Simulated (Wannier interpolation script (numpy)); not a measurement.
# Spin Hall conductivity of NbC by two programs

Niobocarbide (NbC) in the cubic space group Fm3̄m, with a = 4.469 Å. The same cell went through two programs with PBE and spin–orbit coupling: the unnamed code with PAW potentials and a cutoff of 420 eV, Quantum ESPRESSO with norm-conserving potentials and 952 eV (self-consistent meshes 8 × 8 × 8 and 6 × 6 × 6). Both sets of Wannier functions (5 × 5 × 5 k-points) were summed by one script, so the plot compares the states and their Wannier functions, not the sum. Here σ^z_xy means spin along z carried along x by a field along y, in units of (ħ/e) S/cm; papers that use ħ/2e print twice the number.

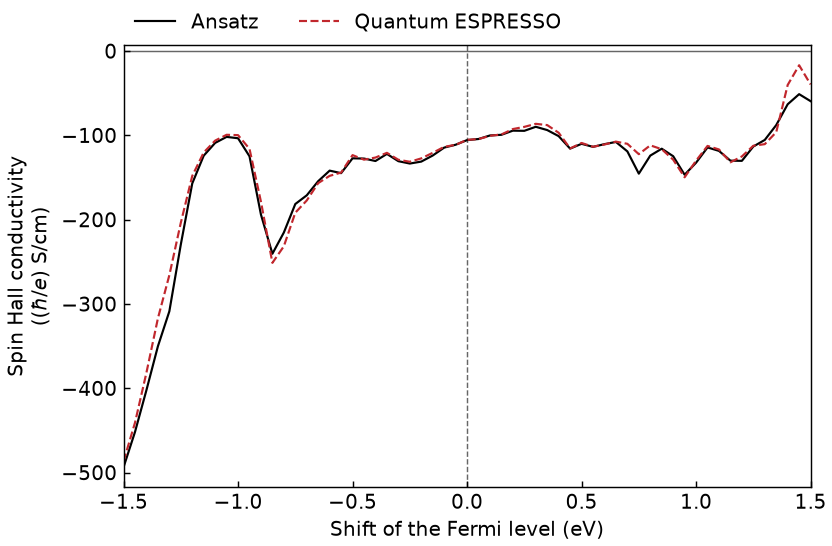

At the Fermi level the spin Hall conductivity σ^z_xy is −106 with the unnamed code and −105 (ħ/e) S/cm with Quantum ESPRESSO. Over the range shown the curves lie at most 43 (ħ/e) S/cm apart, at −1.30 eV, or 9 % of the largest value. This is the intrinsic part alone; skew scattering and side jump are left out.

Unless a measurement is named, the values are calculated.

Measured cost of this study's runs, whether or not they are used above (PBE, spin-orbit, NbC, 2 atoms), on shared hosts:

| program | run | k-mesh | cutoff | hardware | wall time |
| --- | --- | --- | --- | --- | --- |
| Wannier interpolation script | sums over meshes up to 95×95×95 | 5×5×5 | 420 eV | 2 threads of Arm Neoverse V2 | 46 s |
| Quantum ESPRESSO's pw.x | SCF | 6×6×6 | 952.4 eV | 2 MPI ranks of Arm Neoverse V2 | 9.4 s |
| Quantum ESPRESSO's pw.x | states at fixed density | 5×5×5 | 952.4 eV | 2 MPI ranks of Arm Neoverse V2 | 1.7 min |
| Wannier interpolation script | sums over meshes up to 95×95×95 | 5×5×5 | 952.4 eV | 2 threads of Arm Neoverse V2 | 42 s |

Each time is that of one step. Some steps read the files of earlier runs, which need not all be listed here.
